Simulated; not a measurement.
# W: geometry relaxation

- system: W (Im-3m, 1 atom in the cell)
- method: DFT PBEsol, scalar-relativistic, plane waves, PAW, no spin polarisation

The structure was made by swapping elements on the sites of another compound; it need not be a known phase. It belongs to a series of runs on one base structure; here: Cr -> W on all its sites, cell and atoms relaxed. Figures and captions count atoms from 1; the log counts them from 0 in places.

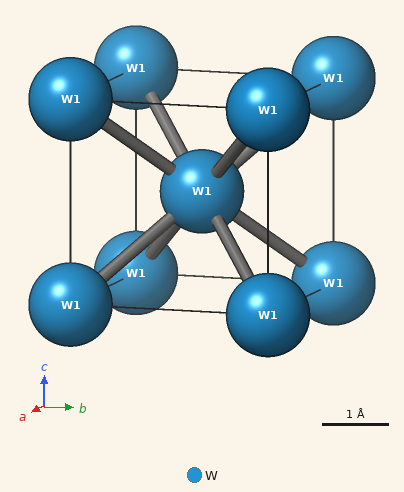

Figure 1. The starting structure (ball-and-stick view of the cell 2 times as large as that of the calculation, set on its symmetry axes, seen slightly off an axis; atoms are numbered from 1 in the order of the input). An atom can appear more than once, as a periodic image.

Input file
```yaml
crystal:
  lattice:
    - [-1.5778876413, 1.5778876413, 1.5778876413]
    - [1.5778876413, -1.5778876413, 1.5778876413]
    - [1.5778876413, 1.5778876413, -1.5778876413]
  atoms:
    - { symbol: W, position: [0.0, 0.0, 0.0] }
basis:
  ecutwfc: 420
kpoints:
  mp_grid: { grid: [18, 18, 18] }
hamiltonian:
  xc: pbesol
scf:
  occupations: { method: gaussian, width: 0.1 }
output:
  forces: true
  stress: true
  eigenvalues: true
relax:
  adjacent_minimum: "off"
  f_tol: 0.01
  max_steps: 60
  cell: { stress_tol: 0.1 }
```

Hardware: 1 thread of Arm Neoverse V2, 24 GiB of memory available, shared host.

Command:
```bash
dft run input.yaml --threads 1 --pin off --max-ram 2560MiB --backend cpu --events-out ev --progress --plain --runs-dir out
```

Log
```
Engine: dft, aarch64-unknown-linux-gnu
Pseudopotentials: kind: paw
Pseudopotential: W, paw, valence charge 14, recommended cutoff 420 eV (normal), W.paw
Functional definition: PBEsol
  exchange = pbesol_x
  correlation = pbesol_c
Crystal: 1 atoms, lattice volume = 15.714 Å³
Basis set: ecut = 420 eV, 321 PW (Γ), exchange–correlation on 40×40×40 points (8 copies of the dense FFT grid, shifted against one another)
Bands: 11, of which v1, the nominal top of the filled ones, is band 7 counted from 1 (6 counted from 0)
Symmetry: 48 space group operations
Space group: Im-3m (ITA 229), of the structure as read, at distance tolerance 2.5e-5 Å
k-points: 195 of 5832
Non-local potential: W, projectors of the file, l = 0: 3, l = 1: 2, l = 2: 2, l = 3: 1
PAW form: soft (Blöchl's): semilocal exchange-correlation on the pseudo side does not see the compensation charge
PAW frozen core: W, regenerated for the run's functional, and the local potential with it (the file was generated under x = pbe(κ = 0.804, μ = 0.2195149727645171), c = pbe(β = 0.06672455060314922))
PAW one-centre angular grid: W, 590 points (default); XC on 64 Gauss nodes
Initial density: superposition of atomic densities (neutral atoms: chi_scale 0, normalization atom), corrected by the library's trained network
Initial wavefunctions: pseudopotential atomic-orbital guess
Functional: x = pbesol(κ = 0.804, μ = 0.12345679012345678), c = pbesol(β = 0.046)
SCF iter   1: F=—  HF=-10256.562726 eV  |F-HF|=—  |Δ(HF+E_count)|=         —  Δρ=1.90e-3  dr2=1.08e-4  ethr=1.77e-3  ⟨swp⟩=5.0  Hψ=11262  notcnv=0
preconditioner: auto → none  [metal: Δε(μ)=0.015 eV  Ē_g=9.139 eV  σ=0.100 eV  W_gap=0.08  n_scr=0 (ndim 8)  ℏωp=22.9 eV  f_vac=0.000  D(μ)=0.69/eV (n_scr^D=0)]
SCF iter   2: F=—  HF=-10256.562522 eV  |F-HF|=—  |Δ(HF+E_count)|=   2.03e-4  Δρ=1.02e-3  dr2=3.61e-5  ethr=7.72e-7  ⟨swp⟩=2.1  Hψ=4862  notcnv=0
SCF iter   3: F=—  HF=-10256.562564 eV  |F-HF|=—  |Δ(HF+E_count)|=   4.17e-5  Δρ=3.01e-4  dr2=1.26e-5  ethr=2.58e-7  ⟨swp⟩=2.0  Hψ=3307  notcnv=0
SCF iter   4: F=—  HF=-10256.562558 eV  |F-HF|=—  |Δ(HF+E_count)|=   5.48e-6  Δρ=9.74e-5  dr2=1.23e-6  ethr=8.96e-8  ⟨swp⟩=2.9  Hψ=3384  notcnv=0
iter 5 did not close the SCF: its close was put off for the readings that it lacked (scf_convergence_deferred on its scf_iter line)
SCF iter   5: F=-10256.562558 eV  HF=-10256.562558 eV  |F-HF|=8.31e-8  |Δ(HF+E_count)|=   5.58e-7  Δρ=2.91e-5  dr2=9.82e-8  ethr=8.81e-9  ⟨swp⟩=3.0  Hψ=3531  notcnv=0
SCF iter   6: F=-10256.562558 eV  HF=-10256.562558 eV  |F-HF|=1.68e-9  |Δ(HF+E_count)|=   4.72e-8  Δρ=4.21e-6  dr2=2.00e-9  ethr=7.02e-10  ⟨swp⟩=2.8  Hψ=7829  notcnv=0
SCF 1 converged in 6 iterations: F = -10256.562558 eV  dr2 = 2.00e-9
  greatest PAW one-centre occupation: 1.000 electrons in one spin orbital (limit 2), on the W atom at site 0 (counted from 0), in its partial waves of l = 0
relax step   1: F+E_penalty+E_count = -10256.56255770 eV  Δ(F+E_penalty+E_count) = +0.000e0 eV  max|allowed force component| = 0.000e0 eV/Å  Δτ_max = 0.0000 Å  P = -0.440 GPa  Ω = 15.714 Å³  (6 SCF iters, dr2 threshold 1.00e-7 eV, accepted)
Crystal: 1 atoms, lattice volume = 15.636 Å³
Initial density: handed on by an earlier stage of this run
Initial wavefunctions: those handed on with the density
iter 1 solved again at ethr=2.62e-8 eV; its pass at ethr=3.10e-3 eV (dr2=3.67e-6 eV) is discarded
SCF iter   1: F=—  HF=-10256.562402 eV  |F-HF|=—  |Δ(HF+E_count)|=         —  Δρ=1.78e-4  dr2=1.19e-6  ethr=2.62e-8  ⟨swp⟩=2.2  Hψ=14321  notcnv=0
preconditioner: auto → none  [metal: Δε(μ)=0.016 eV  Ē_g=9.187 eV  σ=0.100 eV  W_gap=0.09  n_scr=0 (ndim 8)  ℏωp=23.0 eV  f_vac=0.000  D(μ)=0.68/eV (n_scr^D=0)]
SCF iter   2: F=—  HF=-10256.562403 eV  |F-HF|=—  |Δ(HF+E_count)|=   3.07e-7  Δρ=8.88e-5  dr2=2.85e-7  ethr=8.53e-9  ⟨swp⟩=1.1  Hψ=2166  notcnv=0
SCF iter   3: F=-10256.562403 eV  HF=-10256.562403 eV  |F-HF|=1.94e-9  |Δ(HF+E_count)|=   3.59e-7  Δρ=6.08e-6  dr2=3.55e-9  ethr=7.14e-10  ⟨swp⟩=4.6  Hψ=7530  notcnv=0
SCF 2 converged in 3 iterations: F = -10256.562403 eV  dr2 = 3.55e-9
relax step   2: F+E_penalty+E_count = -10256.56240306 eV  Δ(F+E_penalty+E_count) = +1.546e-4 eV  max|allowed force component| = 0.000e0 eV/Å  Δτ_max = 0.0000 Å  P = +1.204 GPa  Ω = 15.636 Å³  energy of the carried Pulay correction = +3.072e-5 eV  (3 SCF iters, dr2 threshold 1.00e-7 eV, rejected (line search))
Crystal: 1 atoms, lattice volume = 15.693 Å³
iter 1 solved again at ethr=1.45e-8 eV; its pass at ethr=3.10e-3 eV (dr2=2.03e-6 eV) is discarded
SCF iter   1: F=—  HF=-10256.562596 eV  |F-HF|=—  |Δ(HF+E_count)|=         —  Δρ=1.27e-4  dr2=6.16e-7  ethr=1.45e-8  ⟨swp⟩=2.2  Hψ=14281  notcnv=0
preconditioner: auto → none  [metal: Δε(μ)=0.015 eV  Ē_g=9.152 eV  σ=0.100 eV  W_gap=0.09  n_scr=0 (ndim 8)  ℏωp=23.0 eV  f_vac=0.000  D(μ)=0.69/eV (n_scr^D=0)]
SCF iter   2: F=—  HF=-10256.562595 eV  |F-HF|=—  |Δ(HF+E_count)|=   1.08e-6  Δρ=6.32e-5  dr2=1.47e-7  ethr=4.40e-9  ⟨swp⟩=1.1  Hψ=2158  notcnv=0
SCF iter   3: F=—  HF=-10256.562595 eV  |F-HF|=—  |Δ(HF+E_count)|=   1.82e-7  Δρ=4.10e-6  dr2=1.58e-9  ethr=1.05e-9  ⟨swp⟩=2.0  Hψ=2340  notcnv=0
SCF iter   4: F=-10256.562595 eV  HF=-10256.562595 eV  |F-HF|=0.00e0  |Δ(HF+E_count)|=  4.15e-10  Δρ=6.84e-7  dr2=1.94e-11  ethr=1.00e-12  ⟨swp⟩=3.8  Hψ=9054  notcnv=0
SCF 3 converged in 4 iterations: F = -10256.562595 eV  dr2 = 1.94e-11
relax step   3: F+E_penalty+E_count = -10256.56259506 eV  Δ(F+E_penalty+E_count) = -3.736e-5 eV  max|allowed force component| = 0.000e0 eV/Å  Δτ_max = 0.0000 Å  P = -0.003 GPa  Ω = 15.693 Å³  energy of the carried Pulay correction = +8.232e-6 eV  (4 SCF iters, accepted)
Initial wavefunctions: pseudopotential atomic-orbital guess (no wavefunctions were taken with the density)
iter 1 solved again at ethr=4.61e-8 eV; its pass at ethr=3.10e-3 eV (dr2=6.45e-6 eV) is discarded
SCF iter   1: F=—  HF=-10256.562586 eV  |F-HF|=—  |Δ(HF+E_count)|=         —  Δρ=3.73e-6  dr2=3.58e-10  ethr=4.61e-8  ⟨swp⟩=3.0  Hψ=17426  notcnv=0
eigensolver tolerance schedule: the retry pair's looser diagonalisation over-reported the residual by 18004.73 of it (diagonalisation noise at 0.37 of the residual, at the tolerance the schedule requests for it); recorded, not acted on — ethr = c·dr2/N_el stays at c = 1.0e-1
preconditioner: auto → none  [metal: Δε(μ)=0.015 eV  Ē_g=9.152 eV  σ=0.100 eV  W_gap=0.08  n_scr=0 (ndim 8)  ℏωp=23.0 eV  f_vac=0.000  D(μ)=0.69/eV (n_scr^D=0)]
SCF iter   2: F=—  HF=-10256.562587 eV  |F-HF|=—  |Δ(HF+E_count)|=   8.69e-7  Δρ=1.62e-6  dr2=5.44e-11  ethr=2.56e-12  ⟨swp⟩=3.3  Hψ=4172  notcnv=0
SCF iter   3: F=-10256.562587 eV  HF=-10256.562587 eV  |F-HF|=1.82e-12  |Δ(HF+E_count)|=  7.28e-12  Δρ=2.97e-7  dr2=1.81e-12  ethr=1.00e-12  ⟨swp⟩=5.0  Hψ=8530  notcnv=0
SCF 4 converged in 3 iterations: F = -10256.562587 eV  dr2 = 1.81e-12
relax step   4: F+E_penalty+E_count = -10256.56258736 eV  Δ(F+E_penalty+E_count) = +7.699e-6 eV  max|allowed force component| = 0.000e0 eV/Å  Δτ_max = 0.0000 Å  P = -0.003 GPa  Ω = 15.693 Å³  stress off target by 2.72e-3 GPa  SCF on the basis re-selected at this cell (its energy is not comparable with the rows above)  (3 SCF iters)
```

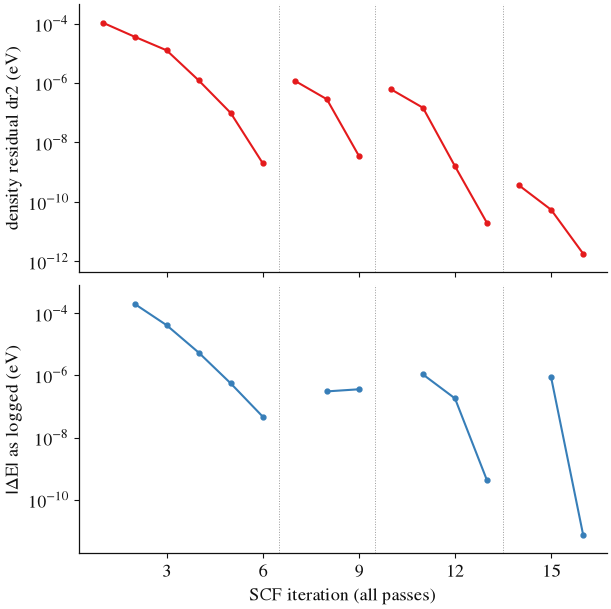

Figure 2. Convergence of the self-consistent field: density residual dr2 and size of the energy change against the SCF iteration. The dotted lines part the SCF passes of the relaxation: geometry steps, rejected trials and re-solves on a re-selected basis. The passes take 6, 3, 4 and 3 iterations.

```
basis re-selected at this cell: Δ(F+E_penalty+E_count) = +7.699e-6 eV, ΔP = +0.000 GPa vs the last step (what re-selecting the basis moved, of the pressure what is left beyond the Pulay correction that the steps carried, after the strain that the cell walked since its last selection, with what the two solves' SCF thresholds leave and, on support functions, any second-order correction that the steps lacked; it is no measure of the basis error at this ecutwfc). This SCF's stress stands 2.72e-3 GPa from its target on what of the cell is left free (relax.cell.stress_tol is 1.00e-1 GPa) and its largest allowed force component is 0.00e0 eV/Å (relax.f_tol is 1.00e-2 eV/Å): within both
SCF converged after 3 iterations
Free energy (F): -10256.562587 eV
Harris-Foulkes:  -10256.562587 eV  (|F-HF|=1.82e-12)
Internal energy: -10256.559161 eV  (E = F + TS)
E sigma→0 (E₀):  -10256.560874 eV
Entropy (-TS):   -0.003426 eV (-3.426 meV/atom)
Fermi energy:    22.699706 eV
--- Per-component energies (eV) ---
  E_band       = -80.048296
  E_kinetic    = 450.740167
  E_local      = -594.159166  (includes V_loc(G=0)·N_el)
  E_nonlocal   = 3.032973
  E_hartree    = 213.198031
  E_xc         = -265.432186
  E_vxc        = -238.907451  (∫ρ·V_xc dr)
  E_paw        = -8436.079955  (= ΣΔE_a)
  E_vpaw       = -127.150825  (= ΣTr[D̂ρ^β])
  E_aug_tail   = -0.000058  (compensation charges beyond the density's cutoff)
  E_ewald      = -1628.080759
  E_core_change = 0.221792  (= ΣΔE_core)
  E_smearing   = -0.003426  (= −TS)
  E_closure    = 0.000000  (closes the sum)
  Σ components = -10256.562587   (vs F -10256.562587, Δ=0.00e0)
--- Forces (eV/Å), atoms counted from 1 ---
  atom   1  W      0.00000000    -0.00000000     0.00000000
  max |Σ_I F_I| component: 2.42e-31 eV/Å
--- Stress (GPa, compression-positive) ---
       -0.002722       0.000000      -0.000000
       -0.000000      -0.002722      -0.000000
       -0.000000       0.000000      -0.002722
  P = ⅓ Tr σ = -0.0027 GPa (-0.027 kbar)
--- Band table (eV; the first three rows and the last of 195) ---
  k-point 0: bands = ["-51.3600", "-14.9349", "-14.9349", "-14.9349", "13.0097", "21.4471", "21.4471", "21.4471", "24.9557", "24.9557", "37.2525"]
  k-point 1: bands = ["-51.3558", "-14.9788", "-14.9486", "-14.9352", "13.1619", "21.3545", "21.4273", "21.5944", "24.8054", "24.9571", "37.3828"]
  k-point 2: bands = ["-51.3436", "-15.1038", "-14.9876", "-14.9358", "13.6011", "21.0985", "21.3399", "22.0314", "24.4845", "24.9686", "37.7113"]
  k-point 194: bands = ["-51.1131", "-15.8717", "-15.8717", "-15.8717", "16.7717", "16.7717", "27.9503", "27.9503", "27.9503", "31.0379", "31.0379"]
--- Relaxed structure (3 steps of the walk, 2 accepted, 1 SCFs on fresh bases) ---
  F+E_penalty+E_count = -10256.56258736 eV   max|allowed force component| = 0.000e0 eV/Å   (the final SCF, on the basis selected at the relaxed cell)
  cell:  # Å, volume = 15.6930 Å³
    - [-1.577182144665167, 1.577182144665167, 1.577182144665167]
    - [1.577182144665167, -1.577182144665167, 1.577182144665167]
    - [1.577182144665167, 1.577182144665167, -1.577182144665167]
  atoms:
    - { symbol: W, position: [0.0, 0.0, 0.0] }
```

Trajectory as extended XYZ (Å, eV, eV/Å), 4 frames, from step=1 to step=4
```
1
Lattice="-1.5779 1.5779 1.5779 1.5779 -1.5779 1.5779 1.5779 1.5779 -1.5779" Properties=species:S:1:pos:R:3:forces:R:3 step=1 energy=-10256.56256 pressure_GPa=-0.44
W     0.0000    0.0000    0.0000    0.0000   0.0000   0.0000
1
Lattice="-1.5753 1.5753 1.5753 1.5753 -1.5753 1.5753 1.5753 1.5753 -1.5753" Properties=species:S:1:pos:R:3:forces:R:3 step=2 energy=-10256.56240 pressure_GPa=1.20 accepted=F
W     0.0000    0.0000    0.0000    0.0000   0.0000   0.0000
1
Lattice="-1.5772 1.5772 1.5772 1.5772 -1.5772 1.5772 1.5772 1.5772 -1.5772" Properties=species:S:1:pos:R:3:forces:R:3 step=3 energy=-10256.56259 pressure_GPa=-0.00
W     0.0000    0.0000    0.0000    0.0000   0.0000   0.0000
1
Lattice="-1.5772 1.5772 1.5772 1.5772 -1.5772 1.5772 1.5772 1.5772 -1.5772" Properties=species:S:1:pos:R:3:forces:R:3 step=4 energy=-10256.56259 pressure_GPa=-0.00
W     0.0000    0.0000    0.0000    0.0000   0.0000   0.0000
```

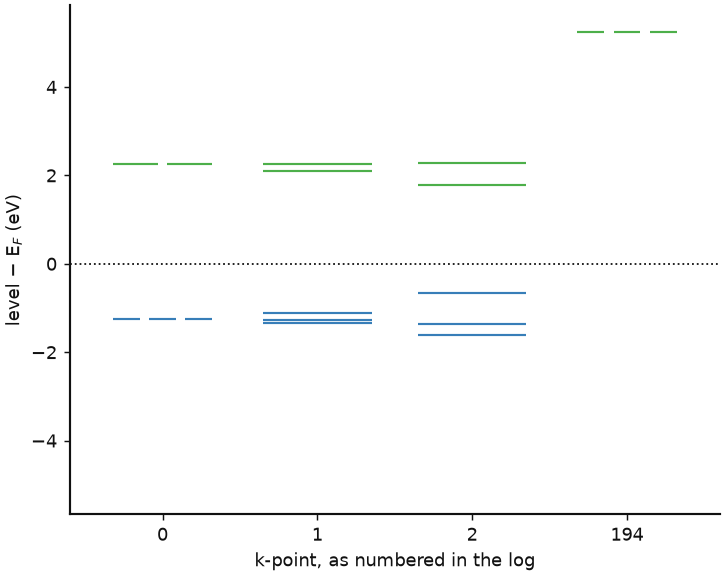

Figure 3. Kohn–Sham levels near the Fermi level (dotted) at the few k-points that the log prints; levels within 0.02 eV of each other stand side by side. The system is metallic on the full mesh.

Key numbers

```csv
quantity,value
outcome,converged
space group (tolerance 0.01 Å),Im-3m (229)
electrons treated,14
free energy,−10256.5626 eV
Fermi energy,22.700 eV
gap on the k-point mesh,none (metallic)
pressure,0.00 GPa
final volume,15.69 Å³
largest force (length of the vector) at the end,under 0.001 eV/Å
final cell,"a = 2.732 Å, b = 2.732 Å, c = 2.732 Å, α = 109.47°, β = 109.47°, γ = 109.47°"
wall time,6.7 s
peak memory,0.31 GiB
```

Spin–orbit coupling is left out, which matters for W.
